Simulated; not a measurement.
# MgTe: optical spectrum from first principles, part 2 of 2

Wanted: where MgTe starts to absorb, how strongly, and its refractive index.

DFT, PBE, plane-wave PAW, default files, scalar-relativistic, independent-particle optical response without local fields.

So far. Step 2 (Ground state and bands): There is a gap, 2.42 eV on the path, so no carriers' term is needed. The cell is left with a pressure of 0.7 GPa, as it stands unrelaxed at this level.

## 3. Spectrum

The spectrum is a sum over vertical transitions between filled and empty bands at the fixed density, so many empty bands are needed.

This step: DFT, PBE, plane-wave PAW, default files, scalar-relativistic, independent-particle optical response without local fields.

input.yaml reads:

```yaml
crystal:
  lattice:
    - [0.0, 3.2319988239, 3.2319988239]
    - [3.2319988239, 0.0, 3.2319988239]
    - [3.2319988239, 3.2319988239, 0.0]
  atoms:
    - { symbol: Te, position: [0.25, 0.25, 0.25] }
    - { symbol: Mg, position: [0.0, 0.0, 0.0] }
kpoints:
  mp_grid: { grid: [6, 6, 6] }
scf:
  occupations: { method: fixed }
hamiltonian:
  xc: pbe
  pseudopotentials: { kind: paw }
output:
  optics:
    e_range: [0, 22]
    de: 0.05
    sigma: 0.1
    nscf_kmesh: { grid: [10, 10, 10] }
    bands: { spectra_wanted_up_to: 22 }
```

Command:

```bash
$ dft run input.yaml --threads 4 --pin off --max-ram 8192MiB --backend cpu --events-out ev --progress --plain --runs-dir out
```

Numbers of over 12 decimals in the logs are rounded to 6 here.

Output:

```text
[...]
Crystal: 2 atoms, lattice volume = 67.522 Å³
Basis set: ecut = 420 eV, 1363 PW (Γ)
Bands: 17, of which v1, the nominal top of the filled ones, is band 13 counted from 1 (12 counted from 0)
Symmetry: 24 space group operations
[...]
k-points: 16 of 216 (time reversal used)
[...]
SCF iter   1: F=—  HF=-8905.520439 eV  |F-HF|=—  |Δ(HF+E_count)|=         —  Δρ=8.30e-4  dr2=8.48e-4  ethr=1.77e-3  ⟨swp⟩=5.0  Hψ=1232  notcnv=0  defer=28
[...]
SCF iter   7: F=-8905.518861 eV  HF=-8905.518861 eV  |F-HF|=3.64e-12  |Δ(HF+E_count)|=   1.65e-9  Δρ=1.49e-7  dr2=9.10e-12  ethr=1.00e-12  ⟨swp⟩=5.4  Hψ=1343  notcnv=0
SCF 1 converged in 7 iterations: F = -8905.518861 eV  dr2 = 9.10e-12
[...]
NSCF: frozen V_eff on 47 k-points
[...]
output.optics: what the bands over the 48 summed would add to eps1, eps2 and the energy-loss function is held between a lower and an upper bound (5 Lanczos steps). eps1, eps2 and their loss function (loss_summed_bands) are given on every row as the summed bands alone make them. Along an axis, on a row where the two bounds hold the loss function to about 1 % of the greater of itself and 0.5 % of |1/eps|, its cell (loss_completed) is given, with the completed eps1 and eps2 that it is formed of (a cell that is left empty reads nan in the table and null in the record). The two bounds hold it so along every axis on all 441 rows up to 22.000 eV. [rest of the remark cut]
SCF converged after 7 iterations
Free energy (F): -8905.518861 eV
[...]
Internal energy: -8905.518861 eV  (E = F + TS)
E sigma→0 (E₀):  -8905.518861 eV
Fermi energy:    4.300827 eV
[...]
--- Band table (eV; the first three rows and the last of 16) ---
  k-point 0: bands = [... 9 lower, -5.8806, 4.3008, 4.3008, 4.3008, 6.7210, 9.7730, 9.7730, 9.7730]
  k-point 1: bands = [... 9 lower, -5.7515, 3.1209, 4.1832, 4.1832, 7.6006, 9.8112, 10.0296, 10.0296]
  k-point 2: bands = [... 9 lower, -5.4607, 1.6823, 3.9772, 3.9772, 7.6665, 10.0084, 10.0084, 11.1815]
  k-point 15: bands = [... 9 lower, -5.0892, 1.4988, 2.6355, 2.9244, 8.2230, 9.0366, 11.4066, 11.8056]
```

Run time: 11 s. Hardware: 4 threads of Arm Neoverse V2, shared host; peak memory 0.76 GiB.

Numbers from this step:

- electronic dielectric constant ε∞, mean over x, y and z (by symmetry where fewer were run): 6.053
- absorption onset, first axis (α over 10⁴ cm⁻¹, or the direct gap if that lies higher): 2.451 eV
- main peak of Im epsilon, first axis: 4.625 eV
- centre of weight of the strongest loss peak in the window: 13.83 eV
- photocurrent from vertical transitions in a film 500 nm thick on a perfect mirror (two passes), AM1.5G, no front reflection, all carriers collected: 6.630 mA/cm²
- least direct gap on the mesh: 2.420 eV
- bands summed: 48
- spectra valid up to: 31.04 eV
- program's estimate of the k-sum error in Im epsilon: 0.09 %
- electrons in the f-sum: 15.98

The Im ε, any direction has structure finer than the step of the table below, so its rows give means over 1 eV, whole bins alone (the curve runs from 0 to 22 eV). Peaks (eV: height): 4.6: 21.7, 6.0: 10.0.

Table of Im ε, any direction by photon energy; means over each step:

| photon energy (eV) | Im ε, any direction |
| --- | --- |
| 1 | 0 |
| 2 | 0.0287 |
| 3 | 1.10 |
| 4 | 8.38 |
| 5 | 12.4 |
| 6 | 8.68 |
| 7 | 4.32 |
| 8 | 2.47 |
| 9 | 1.42 |
| 10 | 0.853 |
| 11 | 0.488 |
| 12 | 0.430 |
| 13 | 0.417 |
| 14 | 0.378 |
| 15 | 0.333 |
| 16 | 0.230 |
| 17 | 0.189 |
| 18 | 0.154 |
| 19 | 0.122 |
| 20 | 0.108 |
| 21 | 0.0707 |

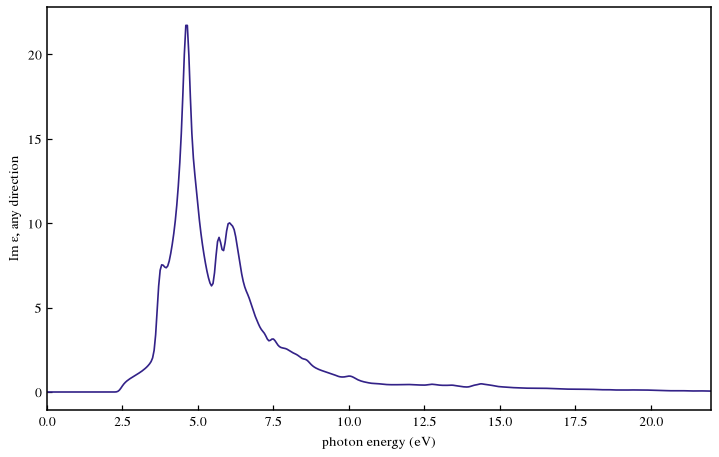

Im ε, any direction, plotted against photon energy.

The Re ε, any direction by photon energy:

```csv
photon energy (eV),"Re ε, any direction"
0,6.05
2,7.18
4,11.8
6,-0.192
8,-2.25
10,-1.03
12,-0.188
14,0.236
16,0.298
18,0.448
20,0.561
22,0.660
```

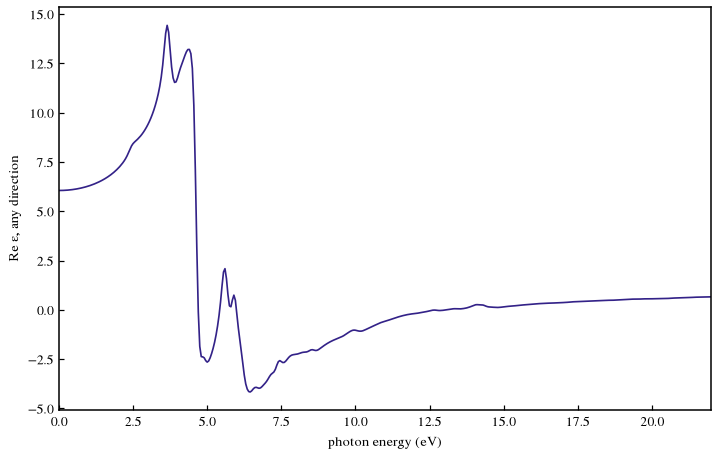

Re ε, any direction, plotted against photon energy.

The reflectivity at normal incidence, any direction has structure finer than the step of the table below, so its rows give means over 1 eV, whole bins alone (the curve runs from 0 to 22 eV). Peaks (eV: height): 4.7: 53.8, 8.8: 54.5, 10.4: 54.7.

Reflectivity at normal incidence, any direction against photon energy; means over each step:

```csv
photon energy (eV),"reflectivity at normal incidence, any direction (%)"
1,18.5
2,21.1
3,26.5
4,37.2
5,46.6
6,43.3
7,53.0
8,49.9
9,53.3
10,51.7
11,49.2
12,32.2
13,21.3
14,13.8
15,14.1
16,8.81
17,5.98
18,4.08
19,2.81
20,2.17
21,1.55
```

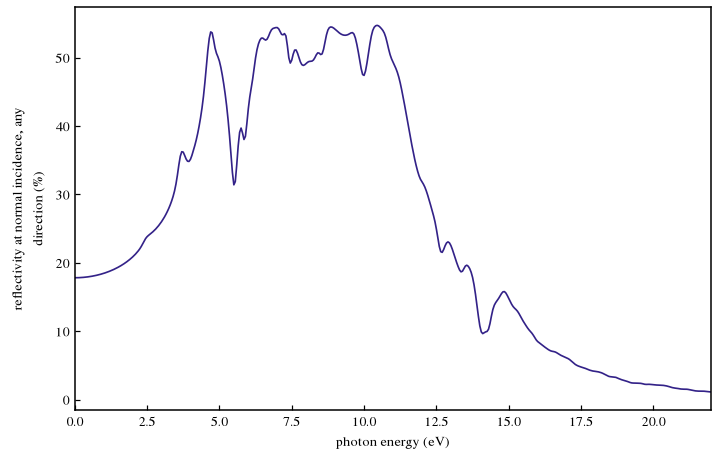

Reflectivity at normal incidence, any direction against photon energy.

The loss function −Im 1/ε at q → 0, any direction has structure finer than the step of the table below, so its rows give means over 1 eV, whole bins alone (the curve runs from 0 to 22 eV). Peaks (eV: height): 13.8: 2.86, 14.9: 2.59.

Table of loss function −Im 1/ε at q → 0, any direction by energy loss; means over each step:

| energy loss (eV) | loss function −Im 1/ε at q → 0, any direction |
| --- | --- |
| 1 | 0 |
| 2 | 4.2e-4 |
| 3 | 0.0111 |
| 4 | 0.0333 |
| 5 | 0.0918 |
| 6 | 0.108 |
| 7 | 0.143 |
| 8 | 0.218 |
| 9 | 0.281 |
| 10 | 0.444 |
| 11 | 0.898 |
| 12 | 1.95 |
| 13 | 2.39 |
| 14 | 2.22 |
| 15 | 2.38 |
| 16 | 1.68 |
| 17 | 1.08 |
| 18 | 0.685 |
| 19 | 0.435 |
| 20 | 0.331 |
| 21 | 0.188 |

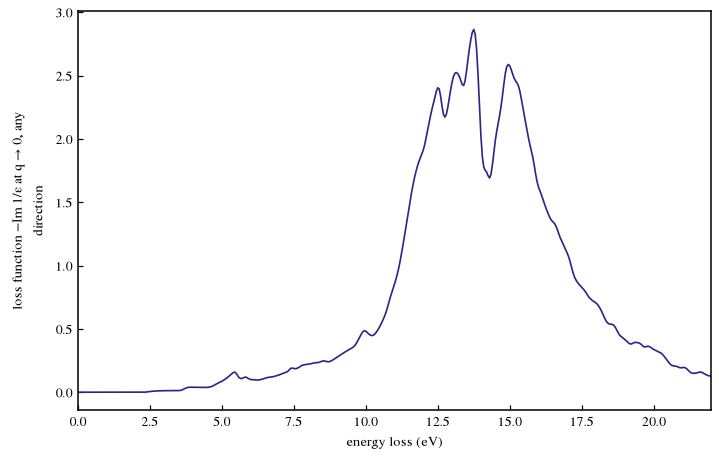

Loss function −Im 1/ε at q → 0, any direction, plotted against energy loss.

The refractive index n and extinction k by photon energy:

```
photon energy (eV)      n       k
                 0   2.46       0
                 2   2.68       0
                 4   3.58    1.04
                 6   2.21    2.25
                 8  0.742    1.67
                10  0.428    1.10
                12  0.383   0.579
                14  0.563   0.284
                16  0.580   0.196
                18  0.679   0.117
                20  0.753  0.0732
                22  0.813  0.0343
```

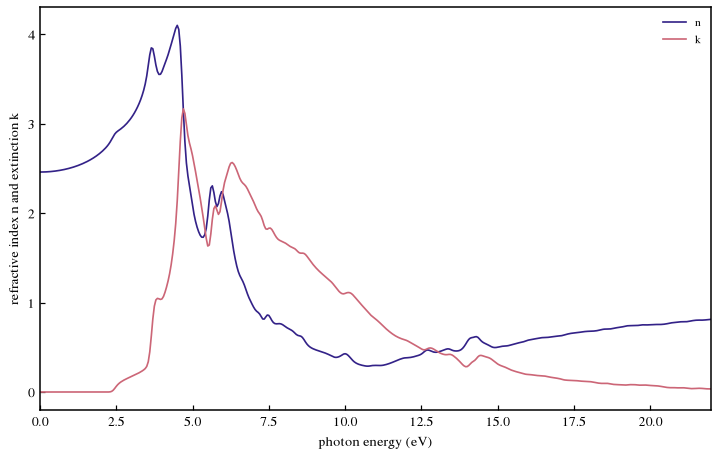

Refractive index n and extinction k, plotted against photon energy.

From ε follow the optical constants at some laser and lamp lines:

| wavelength (nm) | n | k | R (%) | 1/α |
| --- | --- | --- | --- | --- |
| 1064 | 2.52 | 0.000 | 18.7 | over 1 mm |
| 532 | 2.81 | 0.005 | 22.6 | 8.4 µm |
| 450 | 2.97 | 0.134 | 24.7 | 268 nm |
| 405 | 3.10 | 0.183 | 26.4 | 176 nm |
| 365 | 3.37 | 0.247 | 29.7 | 118 nm |
| 308 | 3.61 | 1.056 | 35.4 | 23 nm |
| 248 | 2.09 | 2.646 | 49.5 | 7.5 nm |

Rows near the edge hang on the gap, which this functional as a rule makes too small, and phonon-assisted absorption is left out.

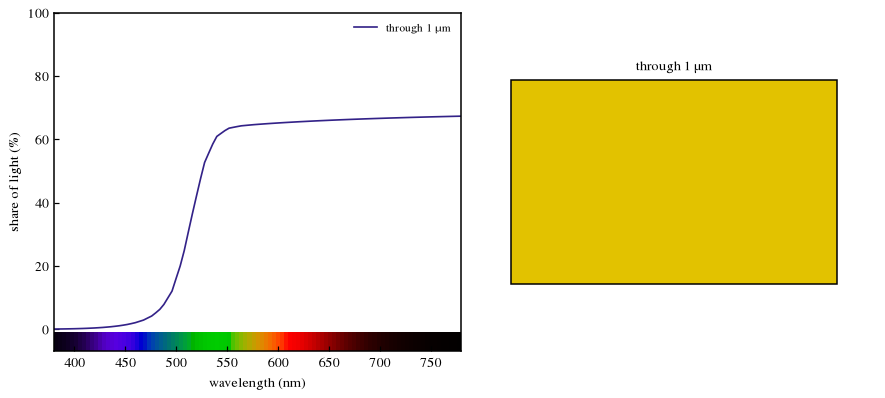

Light through 1 µm across the visible range, with the colour that it makes of daylight (sRGB).

Through 1 µm of it, D65 light comes out yellow (x = 0.460, y = 0.503; 55 % transmitted). A larger true gap would move the edge to shorter wavelengths and change the colour.

The f-sum over the summed bands holds 16.0 of the cell's 26 electrons outside the frozen cores, 18 of which lie in bands more than 12 eV below the Fermi level, whose transitions come at higher energies. Up to 22 eV the strength has a mean oscillator energy of 5.8 eV, well above the main peak, so higher transitions carry much of it.

## 4. Static response with local fields

A static field by perturbation theory: the induced potential is included, and the Born charges come with it.

This step: DFT, PBE, plane-wave PAW, default files, scalar-relativistic, static field response by perturbation theory with local fields.

input.yaml, the sections that differ from step 3:

```yaml
dielectric: {}
# crystal, kpoints, scf, hamiltonian: as in step 3
# output: removed
```

Output:

```text
[...]
Crystal: 2 atoms, lattice volume = 67.522 Å³
Basis set: ecut = 420 eV, 1363 PW (Γ), exchange–correlation on 64×64×64 points (8 copies of the dense FFT grid, shifted against one another)
Bands: 17, of which v1, the nominal top of the filled ones, is band 13 counted from 1 (12 counted from 0)
Symmetry: 24 space group operations
k-points: 46 of 216 (irreducible under 4 space group operations, time reversal used)
[...]
SCF iter   1: F=—  HF=-8905.520486 eV  |F-HF|=—  |Δ(HF+E_count)|=         —  Δρ=8.39e-4  dr2=8.52e-4  ethr=1.77e-3  ⟨swp⟩=5.0  Hψ=3543  notcnv=0  defer=86
[...]
SCF iter   7: F=-8905.518843 eV  HF=-8905.518843 eV  |F-HF|=9.09e-12  |Δ(HF+E_count)|=   1.82e-9  Δρ=1.67e-7  dr2=1.55e-11  ethr=1.00e-12  ⟨swp⟩=6.0  Hψ=2979  notcnv=0
SCF 1 converged in 7 iterations: F = -8905.518843 eV  dr2 = 1.55e-11
[...]
DFPT response loops at Γ: preconditioner auto → none (the input reference at scf.mixing.eps_inf says where Resta's filter doesn't serve); β = 0.50; Broyden in place of MSR1
── the response to a field inside a basis, on 6×6×6 k-points: an SCF that follows is theirs, and a resumed run solves both again ──
Bands: 14, of which v1, the nominal top of the filled ones, is band 13 counted from 1 (12 counted from 0)
k-points: 28 of 216 (irreducible under 6 space group operations, time reversal used)
[...]
Eigensolver: Dense (28 Hₖ)
SCF iter   1: F=—  HF=-8905.518485 eV  |F-HF|=—  |Δ(HF+E_count)|=         —  Δρ=8.63e-5  dr2=4.25e-6  ethr=1.00e-1
[...]
SCF iter   3: F=-8905.518487 eV  HF=-8905.518486 eV  |F-HF|=1.06e-7  |Δ(HF+E_count)|=   5.89e-7  Δρ=1.51e-5  dr2=6.84e-8  ethr=1.57e-9
SCF 1 converged in 3 iterations: F = -8905.518487 eV  dr2 = 6.84e-8
[...]
SCF converged after 7 iterations
Free energy (F): -8905.518843 eV
[...]
Internal energy: -8905.518843 eV  (E = F + TS)
E sigma→0 (E₀):  -8905.518843 eV
Fermi energy:    4.300809 eV
[...]
--- Band table (eV; the first three rows and the last of 46) ---
  k-point 0: bands = [... 9 lower, -5.8806, 4.3008, 4.3008, 4.3008, 6.7210, 9.7730, 9.7730, 9.7730]
  k-point 1: bands = [... 9 lower, -5.7515, 3.1209, 4.1832, 4.1832, 7.6006, 9.8112, 10.0296, 10.0296]
  k-point 2: bands = [... 9 lower, -5.4607, 1.6823, 3.9772, 3.9772, 7.6665, 10.0084, 10.0084, 11.1815]
  k-point 45: bands = [... 9 lower, -5.1421, 1.5169, 2.5211, 3.2779, 8.7802, 9.4027, 10.8184, 11.6394]
--- Dielectric response (ions clamped): 3 representative field directions + reference, inside a basis on a mesh of 216 k-points (Σ response iterations 15) ---
  ε∞ (high-frequency dielectric tensor):
        5.511895    -0.000000     0.000000
       -0.000000     5.511895     0.000000
        0.000000     0.000000     5.511895
  Born effective charges Z* (e; rows j = field, columns β = displacement):
    site 0:
        -1.92091   -0.00000    0.00000
        -0.00000   -1.92091    0.00000
         0.00000   -0.00000   -1.92091
    site 1:
         1.92091    0.00000   -0.00000
         0.00000    1.92091   -0.00000
        -0.00000    0.00000    1.92091
  Z* charge neutrality: 3.188e-4 e pre-enforcement
  solved inside a basis spanned on kpoints, on 6×6×6 k-points, its susceptibility summed on 12×12×12: ε∞ is read to err by 1.4e-2, Z* by 1.7e-2 e (field_mesh: kpoints solves on kpoints); Z* is corrected for what the basis lacks
```

Run time: 12 s. Hardware: 4 threads; peak memory 0.49 GiB.

Read-outs, printed or worked out from the files:

* electronic dielectric constant ε∞, mean over x, y and z (by symmetry where fewer were run): 5.512

ε∞ with local fields:

```
5.51 0.00 0.00
0.00 5.51 0.00
0.00 0.00 5.51
```

Diagonal elements. Born, by row:

```csv
atom,Z*xx (e),Z*yy (e),Z*zz (e)
Te1,-1.921,-1.921,-1.921
Mg2,1.921,1.921,1.921
```

Mean Born charges are Te -1.92 and Mg +1.92, against formal valences of -2 and +2. They lie near the ionic values.

## 5. Summary of results

```yaml
gap_on_the_path: 2.42 eV
least_direct_gap_on_the_path: 2.42 eV
electronic_dielectric_constant_eps_infinity_mean_over_x_y_and_z_by_symmetry_where_fewer_were_run_independent_particles: 6.05
absorption_onset_first_axis_alpha_over_1e4_cm_minus1_or_the_direct_gap_if_that_lies_higher: 2.45 eV
main_peak_of_im_epsilon_first_axis: 4.62 eV
centre_of_weight_of_the_strongest_loss_peak_in_the_window_first_axis: 13.8 eV
photocurrent_from_vertical_transitions_in_a_film_500_nm_thick_on_a_perfect_mirror_two_passes_am1p5g_no_front_reflection_all_carriers_collected: 6.63 mA/cm²
electronic_dielectric_constant_eps_infinity_mean_over_x_y_and_z_by_symmetry_where_fewer_were_run_static_response_with_local_fields: 5.51
```

**Reading.** At this level (PBE, independent particles) MgTe has ε∞ = 6.05 (5.51 with local fields) and n = 2.49 at 1550 nm; absorption sets in near 2.5 eV, and Im ε peaks at 4.6 eV. The gap on the path is direct, 2.42 eV. The absorption coefficient passes 10⁴ cm⁻¹ at 2.45 eV, inside the visible range. The strongest loss structure up to 22 eV has its centre of weight at 13.8 eV; a free-electron gas of the 16.0 electrons in the f-sum would put its plasmon at 18.1 eV. Distinct maxima of Im ε, read by a parabola through the highest points, lie at 4.62 eV (22) and 6.04 eV (10). The f-sum over the summed bands holds 16.0 of the cell's 26 electrons outside the frozen cores, 18 of which lie in bands more than 12 eV below the Fermi level, whose transitions come at higher energies. Up to 22 eV the strength has a mean oscillator energy of 5.8 eV, well above the main peak, so higher transitions carry much of it. Through 1 µm of it, D65 light comes out yellow (x = 0.460, y = 0.503; 55 % transmitted). A larger true gap would move the edge to shorter wavelengths and change the colour. With local fields and the functional's kernel the static response is 5.51 against 6.05 for independent particles (-9 %). In the base spectrum excitons and phonon-assisted transitions are missing, and so are local fields; PBE gaps are as a rule too small, which pulls the onset down and ε∞ up. In the base run ε includes the program's bounded estimate of what the bands above those summed add. Spin-orbit coupling is left out although heavy atoms are present.

[Logs are printed without paths, hosts, clocks, repeated set-up lines and the standing remarks that a program may print on its own settings, such as how far it seeks lower states.]

[Hosts, paths, dates, database ids (printed as entryN), source tags and the programs' standing remarks are cut or masked in the printed files.]
